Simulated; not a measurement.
# How much light does one layer of SnBr₂ absorb?

A sheet of SnBr₂, a = 4.375 Å in the plane. Its cell was built from a single layer of TiBr₂, with all Ti replaced by Sn. The response was computed with PBE, for independent particles, on a mesh of 12 × 12 × 1 k-points, with Gaussian lines of 0.17 eV full width. The curve is for a free sheet in a vacuum, with light falling on it at a right angle.

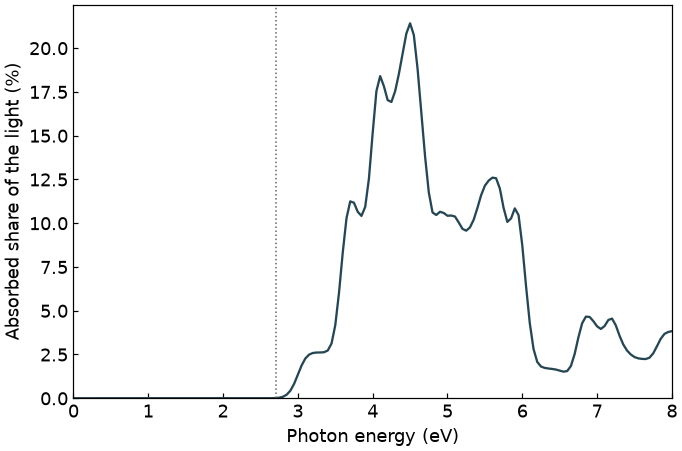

The dotted line marks the smallest vertical gap on the mesh, 2.71 eV. In the range drawn absorption is strongest at 4.5 eV, where the sheet takes up 21.4 % of the light. The first maximum lies at 3.7 eV with 11.3 %.

The attraction between electron and hole, which binds excitons especially strongly in sheets, is left out. Local fields are left out too. The smallest gap of all, 2.22 eV on the mesh, is indirect; the weak absorption that sets in there needs phonons and is missing here. PBE as a rule gives too small a gap, which the missing attraction, strong in sheets, offsets in part. Spin–orbit coupling, sizeable for Sn, isn't included. Whether the sheet is stable in this form isn't tested.

Cost of the run (SCF and optical response, PBE, SnBr2, 3 atoms, k-mesh 7×7×1, cutoff 420 eV, dense mesh 12×12×1): 12 s of wall time on 4 threads of Intel Xeon 6975P-C (Granite Rapids), shared host.
